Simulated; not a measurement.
# P_N (+1) in a 72-atom cell of GaN (P6_3mc), part 2 of 2

Aim: the structure, spin and electronic states of P_N in GaN (P6_3mc) with charge +1. The model is a cell of 72 host atoms with 1 N taken out and 1 P put in.

Plane-wave PAW DFT, r2SCAN; relaxation and single points of a defect supercell at fixed charge in a uniform background.

So far: Starting point; Geometry, r2SCAN.

## Step 2: Geometry, r2SCAN (continued)

Level of this step: plane-wave PAW DFT, r2SCAN; relaxation of all atoms of a defect supercell at fixed charge in a uniform background; PAW set soft_1.

The steps of the relaxation:

```tsv
step	energy less that of the first step (eV)	largest force component (eV/Å)
1	0.0000	8.5037
2	-4.3062	2.0847
3	-5.1981	0.5729
4	-5.1970	0.3582
5	-5.2329	0.1041
6	-5.2354	0.0346
7	-5.2356	0.0148
```

Relaxation step 4 was tried and not accepted.

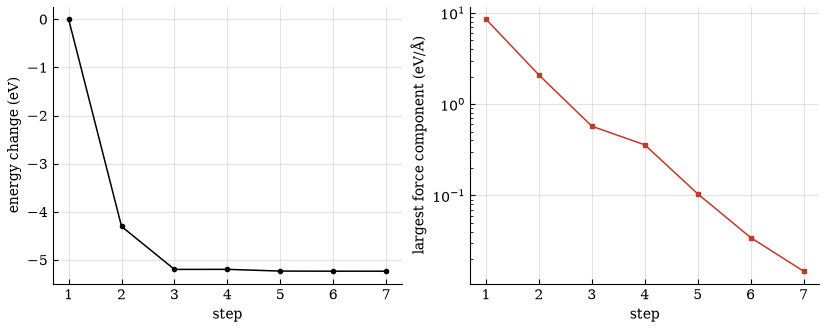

Energy and largest force along the relaxation.

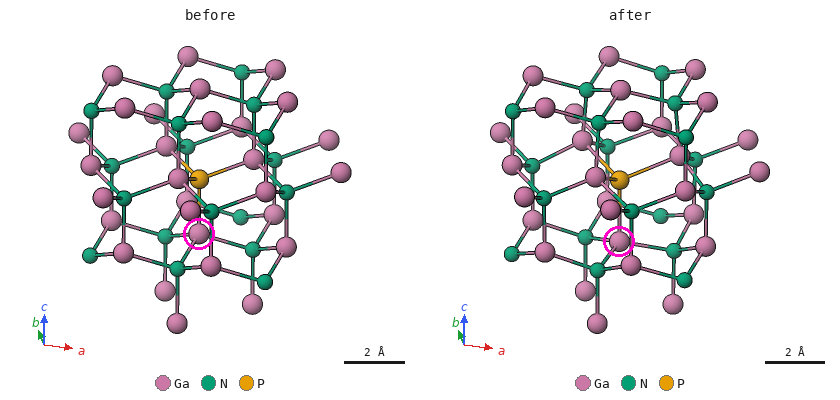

Before and after: the atoms that start within 5 Å of the centre. Ga33, which moves most, is ringed if it is among them.

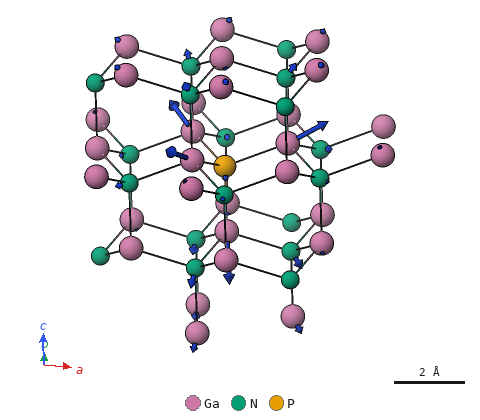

Displacements in the relaxation from the typed sites near the centre, exaggerated, the mean shift taken out; the longest in the cell stands for 0.31 Å.

The atoms that moved most (Å, from the sites as typed, ahead of the random displacement, the mean shift of all atoms taken out):

```tsv
atom	dx	dy	dz	length
Ga33	0.012	-0.008	-0.311	0.312
Ga34	-0.224	0.130	0.127	0.288
Ga58	0.178	0.144	0.109	0.253
Ga26	-0.034	-0.225	0.109	0.252
N60	0.044	0.023	-0.085	0.098
N28	0.002	-0.050	-0.084	0.098
N36	-0.030	0.018	-0.078	0.085
N32	0.000	-0.046	0.068	0.082
```

The largest force component ends at 0.0148 eV/Å, within the tolerance of 0.02 eV/Å. The energy fell by 5.24 eV, counted from the randomly displaced start.

Neighbours of P35 at the end:

```tsv
atom	distance (Å)
Ga26	2.209
Ga58	2.211
Ga33	2.218
Ga34	2.251
N59	3.202
N27	3.203
N11	3.219
N43	3.220
N36	3.224
N28	3.236
N3	3.236
N60	3.237
N67	3.238
Ga37	3.259
```

## Step 3: Single point

The relaxed structure is kept and the sampling changed to a 2×2×2 shifted mesh. This run also reports how far each state near the gap is spread, and the spin density at the nuclei.

The sampling is now a 2×2×2 shifted mesh.

The input, qp1_M1.point/input.yaml:

```yaml
crystal:
  checkpoint: "../qp1_M1.relax.run"
  host: checkpoint
total_charge: 1
basis:
  ecutwfc: 500
  xc_grid: 2
hamiltonian:
  xc: r2scan
  pseudopotentials: { kind: paw, paw: { folder: soft_1 } }
kpoints:
  mp_grid: { grid: [2, 2, 2], shift: [0.5, 0.5, 0.5] }
magnetization:
  spin_polarized: true
  initial_magnetization: 1
  spin_locking: { lock_magnetization: hard }
scf:
  occupations: { method: fermi_dirac, width: 0.01 }
  max_iter: 60
output:
  forces: true
  eigenvalues: true
  charged_corrections:
    epsilon: [5.83, 5.83, 6.02]
    static_epsilon: [10.1, 10.1, 11.19]
    defect_position: [0.555556, 0.444444, 0.437947]
  eigenstates: { localisation: true }
  populations: true
  efg: {}
checkpoint:
  read: "../qp1_M1.relax.run"
  write: "../qp1_M1.point.run"
  compress: false
  write_wavefunctions: false
  write_every: 100000
```

Started as:

```console
> dft run input.yaml --threads 8 --pin off --max-ram 15073MiB --backend cpu --events-out ev --progress --plain --runs-dir out
```

Numbers of over 12 decimals in the logs are rounded to 6 here.

Output:

```text
[...]
crystal.checkpoint: the structure is that of <dir>, a `relax` run, at its step 7: its result, under r2scan at a charge of 1 e; 72 atoms read, 0 with a starting moment; crystal.structure_sha256 for this input is
[...]
Crystal: 72 atoms, lattice volume = 818.845 Å³
Basis set: ecut = 500 eV, 20899 PW (Γ), exchange–correlation on 144×144×160 points (8 copies of the dense FFT grid, shifted against one another)
Bands: 396, of which v1, the nominal top of the filled ones, is band 324 counted from 1 (323 counted from 0)
Symmetry: 1 space group operations
[...]
k-points: 4 of 8 (time reversal used)
[...]
Stability of the state it starts from, as read at its close in the collinear treatment: not read, because the mixer in use, unlike msr1, does not test its closes by its own steps (another_mixer); its run was given moments
Starting moments: Σ|m| = 1 μB on 72 of 72 sites; this step starts from the density that it was given
[...]
SCF iter  13: F=-150731.552338 eV  HF=-150731.552338 eV  |F-HF|=1.78e-9  |Δ(HF+E_count)|=   1.62e-8  Δρ=7.70e-7 (↑7.70e-7 ↓7.53e-7)  dr2=1.10e-8  dr2_τ=8.85e-11  dr2_m=3.68e-10  M=1.000 μB ∫|m|=1.170 μB  ethr=7.35e-12  ⟨swp⟩=3.5  Hψ=8160  notcnv=0
SCF 1 converged in 13 iterations: F = -150731.552338 eV  dr2 = 1.10e-8
[...]
this state was not tested for a lower state beside it, because the mixer in use, unlike msr1, does not test its closes by its own steps (another_mixer; see scf.mixing.algorithm and scf.lower_state_search)
SCF converged after 13 iterations
Magnetization: 1.0000 μB (324.0000 up, 323.0000 down)
Absolute magnetization: 1.1714 μB (∫|ρ↑−ρ↓|, with the PAW one-centre terms)
[...]
Per-site moments (μB) at R_I (Å): [(5.071395769231036e-5, 0.800649), (3.951062479928007e-5, 0.800305), (0.064933, 0.787561), [... 69 left out ...]
Free energy (F): -150731.552338 eV
[...]
Internal energy: -150731.550162 eV  (E = F + TS)
E sigma→0 (E₀):  -150731.551250 eV
Entropy (-TS):   -0.002175 eV (-0.030 meV/atom)
Fermi energy:    9.670008 (↑ 11.215144, ↓ 9.670006) eV
[...]
--- Forces (eV/Å), atoms counted from 1 ---
  atom   1  Ga    -0.03456662     0.02698618    -0.13086473
  atom   2  Ga    -0.12587973     0.19651394     0.01049608
  [... 8 atoms left out ...]
  atom  11  N     -0.22006230    -0.01639304     0.02843795
  [... 14 atoms left out ...]
  atom  26  Ga     0.44136425    -0.03661067     0.07876765
  atom  27  N     -0.09200110    -0.09034496     0.02311717
  [... 5 atoms left out ...]
  atom  33  Ga    -0.11016930     0.06931143     0.05818169
  atom  34  Ga     0.36169548    -0.21163896    -0.27121866
  atom  35  P     -0.33262672     0.19927581     0.05909102
  [... 1 atom left out ...]
  atom  37  Ga    -0.14138217     0.08074282    -0.02413938
  [... 5 atoms left out ...]
  atom  43  N     -0.09590162     0.19681560     0.03332979
  [... 14 atoms left out ...]
  atom  58  Ga     0.25443762    -0.38279577     0.07335283
  atom  59  N      0.02732704     0.13252389     0.04939572
  [... 13 atoms left out ...]
  max |Σ_I F_I| component: 7.86e-3 eV/Å
--- PAW observables at the nuclei: V_zz in 10²¹ V/m², potentials from the cell's mean, atoms counted from 1 ---
  [... 20 lines on atoms farther from the defect left out ...]
  atom  11  N  V_zz =    +0.853979   η = 0.1326   by run symmetry: allowed
            electrostatic potential = -517.912867 V   contact ρ = 1412.587926 e/Å³   contact ρ_s (e/Å³): all electrons +0.082310, valence +0.160446
  [... 28 lines on atoms farther from the defect left out ...]
  atom  26  Ga V_zz =    +3.461419   η = 0.4626   by run symmetry: allowed
[...]
atom  27  N  V_zz =    +0.791601   η = 0.1977   by run symmetry: allowed
[...]
atom  33  Ga V_zz =    +3.049417   η = 0.1219   by run symmetry: allowed
[...]
atom  34  Ga V_zz =    +5.928681   η = 0.2272   by run symmetry: allowed
[...]
atom  35  P  V_zz =    -3.984527   η = 0.0860   by run symmetry: allowed
[...]
atom  37  Ga V_zz =    -0.565463   η = 0.5624   by run symmetry: allowed
[...]
atom  43  N  V_zz =    +0.878214   η = 0.1542   by run symmetry: allowed
[...]
atom  58  Ga V_zz =    +3.579218   η = 0.4809   by run symmetry: allowed
[...]
atom  59  N  V_zz =    +0.775617   η = 0.1794   by run symmetry: allowed
[...]
F Makov-Payne    = n/a  (the rows are of the electrons' constant alone; dft place-levels tells what screens the charge)
[...]
--- Band table (eV; the first three rows and the last of 8) ---
[...]
[... further k-points left out ...]
--- Löwdin populations: 72 sites ---
  site symbol       q [e]    m [muB]
     0     Ga     12.1279    -0.0040
     1     Ga     12.1270    -0.0062
  [... 8 atoms left out ...]
    10      N      5.7914     0.0702
  [... 14 atoms left out ...]
    25     Ga     12.2964     0.0009
    26      N      5.7914     0.0706
  [... 5 atoms left out ...]
    32     Ga     12.2929    -0.0107
    33     Ga     12.2879     0.0047
    34      P      5.0939     0.2944
  [... 1 atom left out ...]
    36     Ga     12.1288    -0.0028
  [... 5 atoms left out ...]
    42      N      5.7919     0.0685
  [... 14 atoms left out ...]
    57     Ga     12.2960     0.0014
    58      N      5.7909     0.0725
  [... 13 atoms left out ...]
  spilling = 0.001740 (of n_electrons = 647.000000)
```

Elapsed: 6.2 min, on 8 threads of Arm Neoverse V1, shared host; peak memory 13 GiB.

Under r2SCAN at a 2×2×2 shifted mesh the largest force component on this structure is 0.44 eV/Å, so it isn't at rest in these settings.

From eigenstates.tsv, first k-point; energies on the run's zero. The participation number counts the atoms that a state is spread over, of 72; bands count from 0.

```tsv
spin	band	energy (eV)	occupation	participation	largest share on	share
down	317	8.937	1.00	39.1	N39	0.05
down	318	8.986	1.00	37.0	N44	0.05
down	319	9.103	1.00	43.6	N51	0.04
down	320	9.184	1.00	39.0	N55	0.05
down	321	9.254	1.00	18.8	P35	0.18
down	322	9.470	1.00	17.9	P35	0.18
down	323	9.698	0.06	11.1	P35	0.24
down	324	13.499	0.00	68.2	N19	0.02
down	325	14.207	0.00	52.4	Ga26	0.05
down	326	14.255	0.00	58.4	Ga34	0.03
down	327	14.433	0.00	61.1	P35	0.04
up	318	8.962	1.00	37.9	N44	0.04
up	319	9.050	1.00	44.6	P35	0.05
up	320	9.122	1.00	37.1	P35	0.08
up	321	9.156	1.00	38.7	P35	0.07
up	322	9.414	1.00	19.4	P35	0.16
up	323	9.474	1.00	17.1	P35	0.18
up	324	13.472	0.00	68.1	N19	0.02
up	325	14.178	0.00	51.8	Ga26	0.05
up	326	14.231	0.00	58.1	Ga34	0.04
up	327	14.407	0.00	59.2	P35	0.05
up	328	14.483	0.00	64.8	Ga5	0.03
```

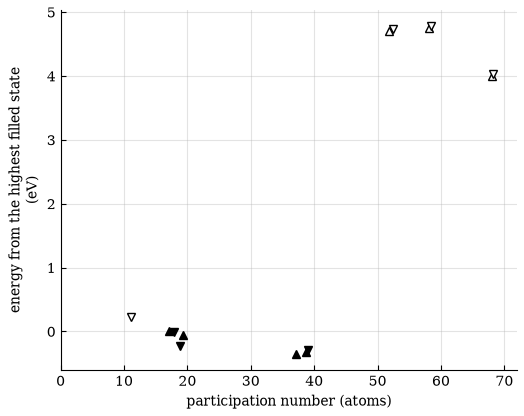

States next to the filling edge at the first k-point: energy against spread. Filled marks are occupied, open marks empty; triangles up and down are the spins.

Under r2SCAN at the first k-point of a 2×2×2 shifted mesh, the highest filled state is spin up, spread over 17 of 72 atoms, and the lowest empty one, 0.22 eV above it, is spin down, spread over 11 of 72 atoms.

Löwdin populations of the atoms near the centre, and their excess over far atoms of the same element, which can also hold differences between inequivalent host sites (the log counts sites from 0):

```tsv
atom	distance from the centre (Å)	electrons	excess
P35	0.05	5.094	-
Ga58	2.19	12.296	0.156
Ga26	2.20	12.296	0.157
Ga34	2.24	12.288	0.148
Ga33	2.26	12.293	0.153
N59	3.20	5.791	-0.021
N27	3.21	5.791	-0.021
Ga37	3.21	12.129	-0.011
```

The largest moments in the atoms' spheres: P35 0.14, N3 0.06, N67 0.06, N59 0.06, N27 0.05, N11 0.05 μB.

Isotropic hyperfine couplings from the contact spin densities (Fermi contact term with core polarisation, no dipolar part), the largest:

```tsv
atom	isotope	distance from the centre (Å)	contact spin density (e/Å³)	A (MHz)
P35	31P	0.05	0.364	97.7
Ga34	69Ga	2.24	-0.517	-82.5
Ga58	69Ga	2.19	-0.517	-82.4
Ga26	69Ga	2.20	-0.513	-81.8
Ga18	69Ga	4.90	-0.421	-67.2
Ga33	69Ga	2.26	-0.313	-49.9
Ga10	69Ga	4.89	-0.267	-42.6
Ga42	69Ga	4.90	-0.264	-42.1
Ga2	69Ga	3.75	-0.173	-27.6
Ga66	69Ga	3.74	-0.172	-27.5
```

From the caveats of place-levels on the r2SCAN run of this state at a 2×2×2 shifted mesh, each cut to its opening words:

- charge +1 (1 μB): it parts from the run at its places by a charge that spreads by about 1.8 Å along one vector (1.4 Å or more is wide), by its potential at epsilon [5.83, 5.83, [...]
- charge +1 (1 μB): a band-filling correction moves a carrier to the host's band edge, which changes its energy by -0.025 eV
- charge +1 (1 μB): the host's ions (past the first shell or, of a walk that freed a part, those that it held) aren't shown at rest: they stand up to 0.098 Å off their sites, 2.42 [...]
- charge +1 (1 μB): its displacements don't fall off away from the defect: farther atoms stand 0.019 Å off the host's places
- charge +1 (1 μB): flagged: stability check not made

## Step 4: What came out

| Property | Result |
| --- | --- |
| charge | +1 |
| total moment | 1.00 μB, locked in the input |
| energy gained in the first finished relaxation of this state as set up | 5.24 eV, from the randomly displaced start |
| largest displacement from the ideal sites | 0.31 Å |
| neighbours of P35 | Ga 2.21, Ga 2.21, Ga 2.22, Ga 2.25, N 3.20, N 3.20, N 3.22, N 3.22, N 3.22, N 3.24, N 3.24, N 3.24, N 3.24, Ga 3.26 Å |
| move of P35 off its site | 0.05 Å |
| highest filled state at the first k-point | spin up, spread over 17 of 72 atoms |
| lowest empty state at the first k-point | 0.22 eV above it, spin down, spread over 11 of 72 atoms |
| largest moment in an atom's sphere | 0.14 μB on P35 |

In words: At charge +1 the cell relaxes by 5.24 eV from its start (a figure that depends in part on that start) in its first finished relaxation; after the last one (r2SCAN) atoms stand up to 0.31 Å from the ideal sites; at the first k-point the highest filled state is spread over 17 of 72 atoms and the lowest empty one lies 0.22 eV above it. place-levels (r2SCAN) holds charge +1 at 1 μB, and puts (+1/0) at -0.05 eV (with band filling) above the valence top, with a gap of 2.35 eV. The energy fell by 5.236 eV from the randomly displaced start; against the sites as typed, Ga33 ends farthest off, by 0.31 Å, once the mean shift is taken out. Against a neutral run at the same places, place-levels reads the difference in charge as wide (1.83 Å where it is widest against the cell, wide from 1.43 Å); the carrier so read can be that of either run. Under r2SCAN at a 2×2×2 shifted mesh, the place-levels run that reads this state adds a band-filling term of -0.02 eV, which it does where it finds carriers beyond a band edge of the host. Under r2SCAN the spin or a carrier reads as spread out; as far as it is, those hyperfine couplings shrink as the cell grows and aren't those of a centre alone. Keep in mind: r2SCAN makes the gap too small and tends to spread out bound carriers; force components of up to 0.44 eV/Å remain in a run at the final settings.

[Logs are printed without paths, hosts, clocks, repeated set-up lines and the standing remarks that a program may print on its own settings, such as how far it seeks lower states.]

[Hosts, paths, dates, database ids (printed as entryN), source tags and the programs' standing remarks are cut or masked in the printed files.]

[A defect's name tells the site on which it was built; relaxed atoms can leave that site.]

[For some hosts the program warned that the k-mesh of the response run may be too coarse for force constants and the static dielectric constant; such warnings are not shown here.]
